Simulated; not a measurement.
# Na vacancy in NaAsF₆: how the atoms around it move

A Na vacancy in NaAsF₆, a crystal with space group R3̄: neutral, in a supercell of 63 atoms whose total spin moment was set to 1 μB. The atoms were relaxed with PBEsol.

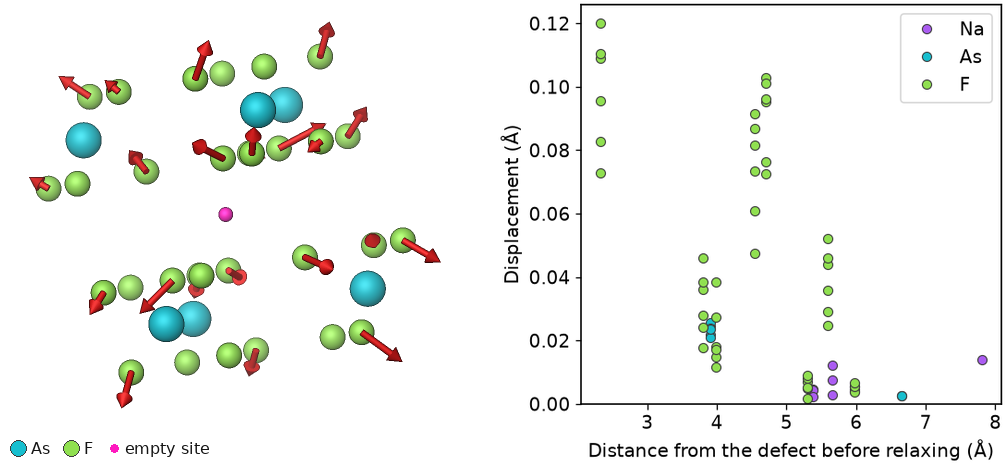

Left: the surroundings of the defect before relaxing, with arrows 12 times as long as the displacements. Right: how far each atom moves.

The nearest neighbours of the empty site are six F. Their distance from it grows from 2.32 to 2.41 Å on average. The largest displacement is 0.12 Å; beyond 5.4 Å, half the shortest distance between a defect and its periodic image, no atom moves by more than 0.06 Å.

Measured cost: 11 min on 4 threads of Arm Neoverse N1, shared host (relaxation of atoms, PBEsol, spin-polarised, Na7As8F48, 63 atoms, k-mesh 1×1×1, cutoff 420 eV).
